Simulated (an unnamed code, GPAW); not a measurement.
# Accuracy in the optics of PtSe2 (model structure)

How far do the settings move the optical read-outs of PtSe2 (model structure)? The cell was made here by substitution or stacking, whether or not such a phase is known. The cell is first relaxed with the unnamed code.

Main program and level: GPAW 26.7.0; DFT, PBE, plane-wave PAW (GPAW data sets), scalar-relativistic, RPA, optical limit.

## (1) Set-up

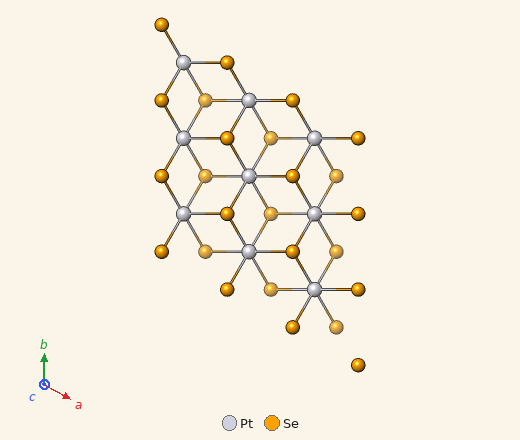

The starting structure, seen from above (platinum light grey, selenium orange). 3×3×1 cells are drawn. Bonds to atoms that aren't drawn are left out. Some periodic images of atoms are drawn too.

The cell holds 3 atoms: 1 Pt and 2 Se. Cell: a = 3.695 Å, b = 3.695 Å, c = 28.592 Å, α = 90.0°, β = 90.0°, γ = 120.0°. All Te replaced by Se in a single layer of Te2Pt. Vacuum lies along c. The height across the vacuum is the one that the program set for its solve, not the one typed.

## (2) Relaxation

Spectra hang on bond lengths, so the cell is first brought to its minimum.

This step: DFT, PBE, plane-wave PAW, default files, scalar-relativistic, relaxation (unnamed code).

input.yaml reads:

```yaml
crystal:
  lattice:
    - [3.6946504886, -2.9e-09, 0.0]
    - [-1.8473252418, 3.1996611827, 0.0]
    - [0.0, 0.0, 18.6005]
  atoms:
    - { symbol: Pt, position: [0.3333333333, 0.6666666667, 0.5] }
    - { symbol: Se, position: [0.0, 0.0, 0.56440672] }
    - { symbol: Se, position: [0.6666666667, 0.3333333333, 0.43559328] }
  periodic: [true, true, false]
kpoints:
  mp_grid: { grid: [7, 7, 1] }
scf:
  occupations: { method: fermi_dirac, width: 0.05 }
hamiltonian:
  xc: pbe
output:
  forces: true
  stress: true
  write_density: true
  write_potential: true
  elf: true
  volumetric_format: npy
relax:
  f_tol: 0.02
  max_steps: 50
  cell: {}
```

Run with:

```console
$ dft run input.yaml --threads 1 --pin off --max-ram 4096MiB --backend cpu --events-out ev --progress --plain --runs-dir out
```

Numbers of over 12 decimals in the logs are rounded to 6 here.

The program printed:

```text
[...]
F+E_penalty+E_count = -23462.36289267 eV   max|allowed force component| = 4.290e-3 eV/Å   (the final SCF, on the basis selected at the relaxed cell)
  cell:  # Å, volume = 347.9148 Å³
    - [3.748426, -2.935488720707047e-9, 0]
    - [-1.874213, 3.246232, 0]
    - [0, 0, 28.59198878144]
  atoms:
    - { symbol: Pt, position: [0.333333, 0.666667, 0.325275] }
    - { symbol: Se, position: [0, 0, 0.371000] }
    - { symbol: Se, position: [0.666667, 0.333333, 0.279549] }
[key lines of the parts left out:]
SCF converged after 8 iterations
Free energy (F): -23462.362893 eV
Fermi energy:    -4.952597 eV
P = ½ c Tr σ = -0.0041 N/m
```

Wall time 24 s (1 thread of Intel Xeon Platinum 8375C at 2.90GHz (Ice Lake), shared host); peak memory 0.6 GiB.

With the open boundary the program solves in a cell lengthened to 28.6 Å along the normal; volumes below are of that cell.

Step by step:

```
step  energy less that of the first step (eV)  largest force component (eV/Å)  volume (Å³)
   1                                   0.0000                          1.8225       338.00
   2                                  -0.1990                          0.7770       343.36
   3                                  -0.2589                          0.0974       347.66
   4                                  -0.2597                          0.0045       347.91
  5*                                  -0.2601                          0.0043       347.91
```

Relaxation steps marked * repeat the geometry before them on a plane-wave basis chosen anew for their cell, so energy and pressure can jump there.

The run keeps the 12 symmetry operations that it works with, so distortions that break them were not tested.

```
cell as run  before  after  change
      a (Å)   3.695  3.748  +1.5 %
      b (Å)   3.695  3.748  +1.5 %
```

The atoms that moved most (Å, along periodic axes as changes of fractional coordinates times the final cell, across vacuum about the mean position):

```
atom     dx     dy      dz  length
 Se2  0.000  0.000   0.109   0.109
 Se3  0.000  0.000  -0.109   0.109
```

Final coordinates:

```cif
data_structure
_symmetry_space_group_name_H-M 'P 1'
_symmetry_Int_Tables_number 1
_cell_length_a 3.7484
_cell_length_b 3.7484
_cell_length_c 28.5920
_cell_angle_alpha 90.000
_cell_angle_beta 90.000
_cell_angle_gamma 120.000
_cell_volume 347.91
loop_
_atom_site_label
_atom_site_type_symbol
_atom_site_fract_x
_atom_site_fract_y
_atom_site_fract_z
_atom_site_occupancy
Pt1 Pt 0.33333 0.66667 0.32527 1
Se2 Se 0.00000 0.00000 0.37100 1
Se3 Se 0.66667 0.33333 0.27955 1
```

The relaxation ends with a largest force component of 0.0043 eV/Å.

## (3) Ground state

The self-consistent density comes first; it also tells whether there is a gap, which decides the occupations and the need for a Drude term.

This step: DFT, PBE, plane-wave PAW (GPAW data sets), scalar-relativistic, ground state (GPAW 26.7.0).

The cell differs from the one that the last finished run ended in (c 28.592 → 18.601 Å).

gs.py reads:

```python
from ase import Atoms
from ase.dft.bandgap import bandgap
from gpaw import GPAW, PW, FermiDirac

atoms = Atoms(['Pt', 'Se', 'Se'],
              cell=[[3.748426024034, -0.000000002893, 0.000000000000],
                    [-1.874213009511, 3.246232162467, 0.000000000000],
                    [0.000000000000, 0.000000000000, 18.600500000000]],
              scaled_positions=[[0.333333333333, 0.666666666667, 0.500000000000],
                                [0.000000000000, 0.000000000000, 0.570287143900],
                                [0.666666666667, 0.333333333333, 0.429712856100]],
              pbc=[True, True, False])
atoms.calc = GPAW(mode=PW(500), xc='PBE', kpts={'size': (7, 7, 1), 'gamma': True},
                  occupations=FermiDirac(0.05), maxiter=150, txt='gs.txt')
print('energy (eV)', atoms.get_potential_energy())
print('Fermi level (eV)', atoms.calc.get_fermi_level())
print('valence electrons', atoms.calc.get_number_of_electrons())
print('gap (eV)', bandgap(atoms.calc, output=None)[0])
print('direct gap (eV)', bandgap(atoms.calc, direct=True, output=None)[0])
atoms.calc.write('gs.gpw')
```

Run with:

```console
$ OMP_NUM_THREADS=1 python gs.py
```

The program printed:

```text
__  _  _
 | _ |_)|_||  |
 |__||  | ||/\| - 26.7.0

Versions:
  Python: 3.12.14
  ASE:    3.29.0
  Numpy:  2.5.5
  Scipy:  1.18.1
  Libxc:  7.0.0

Input parameters:
  mode=PW(ecut=500.0),
  kpts=MonkhorstPack(size=(7, 7, 1), gamma=True),
  maxiter=150,
  occupations=Occupations(name='fermi-dirac', width=0.05, fixmagmom=False),
  xc=XC(name='PBE')

Diagonalizing LCAO Hamiltonian
Converting LCAO to pw mode

       Set

[...]
|         18 |         3.390 |     0.000 |
|         19 |         3.448 |     0.000 |

Gap: 1.507 eV
Transition (v -> c):
  (s=0, k=0, n=13, [0.00, 0.00, 0.00]) -> (s=0, k=3, n=14, [0.29, 0.00, 0.00])
Direct/indirect transitions are different
Direct gap: 1.678 eV
Transition at: (s=0, k=2, n=13, [0.29, -0.14, 0.00])
vacuum-level: 3.481  # V

--- standard output ---
energy (eV) -14.572586
Fermi level (eV) -1.491135
valence electrons 28.0
gap (eV) 1.506702
direct gap (eV) 1.678356
[key lines of the parts left out:]
Converged in 15 steps
Free energy:     -14.572586
dipole moment: (-7.143591, -11.801400, 0.000141)  # |e|*Ang
```

Read-outs, printed or worked out from the files:

* energy: -14.57 eV
* Fermi energy: -1.491 eV
* gap on the k-mesh: 1.507 eV
* direct gap on the mesh: 1.678 eV
* electrons: 28

There is a gap, 1.51 eV on this mesh (points off the mesh can give less), so no carriers' term is needed.

## (4) Bands for the response

At the fixed density, many empty bands are solved on the mesh of the response, since the spectrum sums over them.

This step: DFT, PBE, plane-wave PAW (GPAW data sets), scalar-relativistic, bands at fixed density (GPAW 26.7.0).

nscf.py reads:

```python
from ase.dft.bandgap import bandgap
from gpaw import GPAW, FermiDirac

calc = GPAW('gs.gpw').fixed_density(kpts={'size': (18, 18, 1), 'gamma': True}, nbands=58, convergence={'bands': 52},
                                    occupations=FermiDirac(0.001), txt='nscf.txt')
print('gap (eV)', bandgap(calc, output=None)[0])
print('direct gap (eV)', bandgap(calc, direct=True, output=None)[0])
print('top band over the Fermi level (eV)', min(calc.get_eigenvalues(kpt=k)[51] for k in range(len(calc.get_ibz_k_points()))) - calc.get_fermi_level())
calc.write('full.gpw', mode='all')
```

Run with:

```console
$ OMP_NUM_THREADS=1 python nscf.py
```

The program printed:

```text
Diagonalizing LCAO Hamiltonian
Converting LCAO to pw mode
convergence criteria:
- Maximum integral of absolute [eigenst]ate change: 4e-08 eV^2 / valence electron
maximum number of iterations: 150

SCF iterations
|iter     |      energy | eigst |  dens |
|iter:   1||             | +3.53 |       |
|iter:   2||             | +2.08 |       |
|iter:   3||             | +1.12 |       |
[...]
|iter:  13||             | -6.94 |       |
|iter:  14||             | -7.37 |       |
|iter:  15||             | -7.76c|       |
SCF steps: 15
  __  _  _
 | _ |_)|_||  |
 |__||  | ||/\| - 26.7.0

Versions:
  Python: 3.12.14
  ASE:    3.29.0
  Numpy:  2.5.5
  Scipy:  1.18.1
  Libxc:  7.0.0

Input parameters:
  mode=PW(ecut=500.0),
  convergence={'bands': 52},
  gpts=array([20, 20, 96]),
  kpts=MonkhorstPack(size=(18, 18, 1), gamma=True),
  maxiter=150,
  nbands=58,
  occupations=Occupations(name='fermi-dirac', width=0.001, fixmagmom=False),
  parallel={},
  xc=XC(name='PBE')

--- standard output ---
gap (eV) 1.360487
direct gap (eV) 1.484248
top band over the Fermi level (eV) 17.846085
```

Numbers from this step:

```
gap on the k-mesh      : 1.360 eV
direct gap on the mesh : 1.484 eV
```

## (5) Dielectric function, RPA

Local fields let the induced charge screen the field inside the cell, which as a rule lowers ε, most along directions where the density is uneven.

This step: DFT, PBE, plane-wave PAW (GPAW data sets), scalar-relativistic, RPA, optical limit (GPAW 26.7.0).

df.py reads:

```python
from gpaw.response.df import DielectricFunction

df = DielectricFunction('full.gpw', frequencies={'type': 'nonlinear', 'domega0': 0.03, 'omega2': 8},
                        ecut=30,
                        eta=0.15,
                        nbands=52,
                        truncation='2D',
                        txt='df.txt')
for direction in ['x', 'z']:
    df.get_polarizability(xc='RPA', direction=direction, filename=f'df_{direction}.csv')
```

Run with:

```console
$ OMP_NUM_THREADS=1 python df.py
```

The program printed:

```text
Using integrator: PointIntegrator
NonLinearFrequencyDescriptor(from 0.000 to 73.623 eV, 511 points)
Nonperiodic BCs:  [False False  True]
Using integrator: PointIntegrator
NonLinearFrequencyDescriptor(from 0.000 to 73.623 eV, 511 points)
Nonperiodic BCs:  [False False  True]

Calculating chi0 body with:
    Ground state adapter containing:
    Number of spins: 1
    Number of kpoints: 324
    Number of irreducible kpoints: 37
    Number of completely occupied states: 14
    Number of partially occupied states: 14

    Linear response parametrization:
    q_c: [0.0, 0.0, 0.0]
[...]
Calculating chi0 optical extensions with:
    Ground state adapter containing:
    Number of spins: 1
    Number of kpoints: 324
    Number of irreducible kpoints: 37
    Number of completely occupied states: 14
    Number of partially occupied states: 14

    Linear response parametrization:
    Number of frequency points: 511
    Planewave cutoff: 30.0
    Number of bands: 52
    Number of planewaves: 95
    Broadening (eta): 0.15
Integrating chi0 head and wings.

Symmetries of q_c:
    Direct symmetries (Uq -> q): 6
    Indirect symmetries (TUq -> q): 6
In total 12 allowed symmetries.

37 groups of equivalent kpoints. 88.580247% reduction.

Integral kind: spectral function wings
```

Numbers from this step:

```
static polarisability along x : 7.239 Å
strongest absorbance peak     : 6.406 eV
peak absorbance               : 15.58 %
```

The absorbance of the free sheet, E ∥ x has structure finer than the step of the table below, so its rows give means over 1 eV, whole bins alone (the curve runs from 0 to 15.0 eV). Peaks (eV: height): 2.0: 12.0, 2.8: 11.3, 6.4: 15.6, 12.3: 9.28.

Values under the direct gap are tails of Lorentzian lines. Table of absorbance of the free sheet, E ∥ x by photon energy; means over each step:

```
photon energy (eV)  absorbance of the free sheet, E ∥ x (%)
                 1                                     1.14
                 2                                     10.2
                 3                                     10.0
                 4                                     7.80
                 5                                     6.19
                 6                                     11.8
                 7                                     11.3
                 8                                     5.28
                 9                                     4.46
                10                                     5.90
                11                                     7.13
                12                                     7.70
                13                                     6.96
                14                                     5.36
```

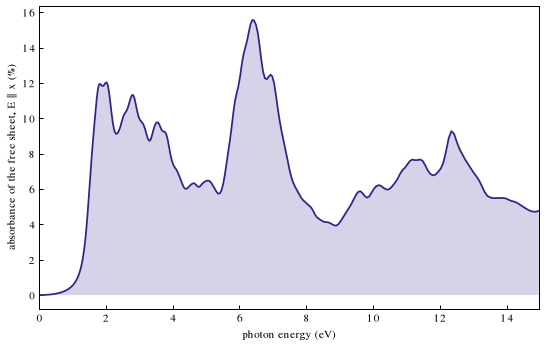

Absorbance of the free sheet, E ∥ x, plotted against photon energy.

## (6) Broadening, 0.5 eV

Only the lines' width or shape changes, not the transitions.

df.py reads:

```python
from gpaw.response.df import DielectricFunction

df = DielectricFunction('full.gpw', frequencies={'type': 'nonlinear', 'domega0': 0.03, 'omega2': 8},
                        ecut=30,
                        eta=0.5,
                        nbands=52,
                        truncation='2D',
                        txt='df.txt')
for direction in ['x']:
    df.get_polarizability(xc='RPA', direction=direction, filename=f'df_{direction}.csv')
```

Run with:

```console
$ OMP_NUM_THREADS=1 python df.py
```

The program printed:

```text
Using integrator: PointIntegrator
NonLinearFrequencyDescriptor(from 0.000 to 73.623 eV, 511 points)
Nonperiodic BCs:  [False False  True]
Using integrator: PointIntegrator
NonLinearFrequencyDescriptor(from 0.000 to 73.623 eV, 511 points)
Nonperiodic BCs:  [False False  True]

Calculating chi0 body with:
    Ground state adapter containing:
    Number of spins: 1
    Number of kpoints: 324
    Number of irreducible kpoints: 37
    Number of completely occupied states: 14
    Number of partially occupied states: 14

    Linear response parametrization:
    q_c: [0.0, 0.0, 0.0]
[...]
Calculating chi0 optical extensions with:
    Ground state adapter containing:
    Number of spins: 1
    Number of kpoints: 324
    Number of irreducible kpoints: 37
    Number of completely occupied states: 14
    Number of partially occupied states: 14

    Linear response parametrization:
    Number of frequency points: 511
    Planewave cutoff: 30.0
    Number of bands: 52
    Number of planewaves: 95
    Broadening (eta): 0.5
Integrating chi0 head and wings.

Symmetries of q_c:
    Direct symmetries (Uq -> q): 6
    Indirect symmetries (TUq -> q): 6
In total 12 allowed symmetries.

37 groups of equivalent kpoints. 88.580247% reduction.

Integral kind: spectral function wings
```

Numbers from this step:

* static polarisability along x: 6.943 Å
* strongest absorbance peak: 6.449 eV
* peak absorbance: 11.83 %

The absorbance of the free sheet has structure finer than the step of the table below, so its rows give means over 1 eV, whole bins alone (the curve runs from 0 to 15.0 eV). Peaks (eV: height): base run 2.0: 12.0, 2.8: 11.3, 6.4: 15.6, 12.3: 9.28; broadening, 0.5 eV 2.9: 9.13, 6.4: 11.8, 12.4: 7.60.

The runs together. Absorbance of the free sheet against photon energy; means over each step:

```
photon energy (eV)  base run (%)  broadening, 0.5 eV (%)
                 1          1.14                    1.63
                 2          10.2                    7.58
                 3          10.0                    8.96
                 4          7.80                    7.84
                 5          6.19                    7.15
                 6          11.8                    10.3
                 7          11.3                    10.3
                 8          5.28                    6.43
                 9          4.46                    5.32
                10          5.90                    6.04
                11          7.13                    6.87
                12          7.70                    7.34
                13          6.96                    6.82
                14          5.36                    5.62
```

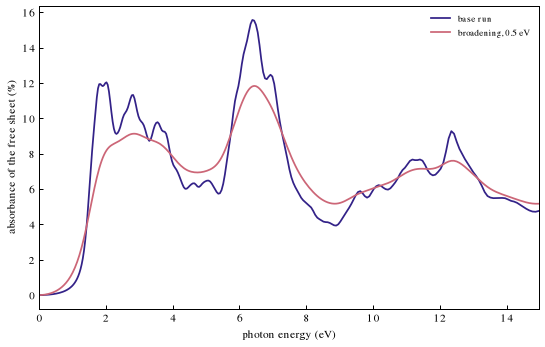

Absorbance of the free sheet against photon energy.

The static polarisability goes from 7.24 to 6.94 Å and the strongest peak goes from 6.41 to 6.45 eV.

## (7) Local-field cutoff, 15 eV

The size of the dielectric matrix is changed.

df.py reads:

```python
from gpaw.response.df import DielectricFunction

df = DielectricFunction('full.gpw', frequencies={'type': 'nonlinear', 'domega0': 0.03, 'omega2': 8},
                        ecut=15,
                        eta=0.15,
                        nbands=52,
                        truncation='2D',
                        txt='df.txt')
for direction in ['z']:
    df.get_polarizability(xc='RPA', direction=direction, filename=f'df_{direction}.csv')
```

Run with:

```console
$ OMP_NUM_THREADS=1 python df.py
```

The program printed:

```text
Using integrator: PointIntegrator
NonLinearFrequencyDescriptor(from 0.000 to 73.623 eV, 511 points)
Nonperiodic BCs:  [False False  True]
Using integrator: PointIntegrator
NonLinearFrequencyDescriptor(from 0.000 to 73.623 eV, 511 points)
Nonperiodic BCs:  [False False  True]

Calculating chi0 body with:
    Ground state adapter containing:
    Number of spins: 1
    Number of kpoints: 324
    Number of irreducible kpoints: 37
    Number of completely occupied states: 14
    Number of partially occupied states: 14

    Linear response parametrization:
    q_c: [0.0, 0.0, 0.0]
[...]
Calculating chi0 optical extensions with:
    Ground state adapter containing:
    Number of spins: 1
    Number of kpoints: 324
    Number of irreducible kpoints: 37
    Number of completely occupied states: 14
    Number of partially occupied states: 14

    Linear response parametrization:
    Number of frequency points: 511
    Planewave cutoff: 15.0
    Number of bands: 52
    Number of planewaves: 29
    Broadening (eta): 0.15
Integrating chi0 head and wings.

Symmetries of q_c:
    Direct symmetries (Uq -> q): 6
    Indirect symmetries (TUq -> q): 6
In total 12 allowed symmetries.

37 groups of equivalent kpoints. 88.580247% reduction.

Integral kind: spectral function wings
```

The local-field cutoff is low, so local fields may not be converged.

The Im polarisability per area has structure finer than the step of the table below, so its rows give means over 0.5 eV, whole bins alone (the curve runs from 0 to 15.0 eV). Peaks (eV: height): base run 3.81: 0.0649, 12.59: 0.272, 13.77: 0.268; local-field cutoff, 15 eV 3.76: 0.0663, 8.64: 0.148, 12.50: 0.248, 13.60: 0.244.

The runs together. Im polarisability per area against photon energy; means over each step:

```
photon energy (eV)  base run (Å)  local-field cutoff, 15 eV (Å)
               0.5        9.2e-4                         9.2e-4
               1.0       0.00239                        0.00239
               1.5       0.00829                        0.00831
               2.0        0.0316                         0.0318
               2.5        0.0492                         0.0492
               3.0        0.0377                         0.0383
               3.5        0.0494                         0.0522
               4.0        0.0600                         0.0601
               4.5        0.0306                         0.0293
               5.0        0.0341                         0.0337
               5.5        0.0833                         0.0809
               6.0         0.106                          0.102
               6.5         0.106                          0.100
               7.0         0.113                          0.110
               7.5         0.131                          0.134
               8.0         0.121                          0.122
               8.5         0.128                          0.135
               9.0         0.143                          0.120
               9.5         0.132                         0.0969
              10.0         0.136                          0.113
              10.5         0.158                          0.134
              11.0         0.164                          0.140
              11.5         0.161                          0.146
              12.0         0.199                          0.181
              12.5         0.256                          0.233
              13.0         0.224                          0.199
              13.5         0.245                          0.224
              14.0         0.254                          0.219
              14.5         0.247                          0.203
```

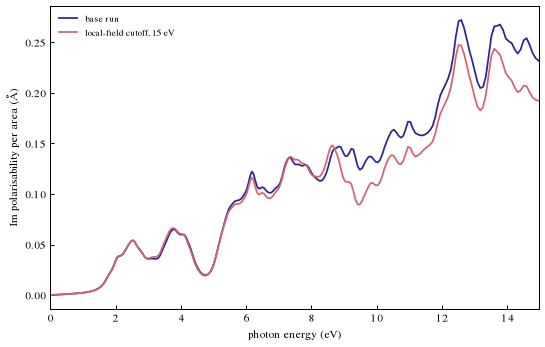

Im polarisability per area, plotted against photon energy.

(Part 1 of 2 ends here.)

[Machine, clock and banner lines and Python warnings are left out of the logs.]

[Logs are printed without paths, hosts, clocks, repeated set-up lines and the standing remarks that a program may print on its own settings, such as how far it seeks lower states.]

[Hosts, paths, dates, database ids (printed as entryN), source tags and the programs' standing remarks are cut or masked in the printed files.]
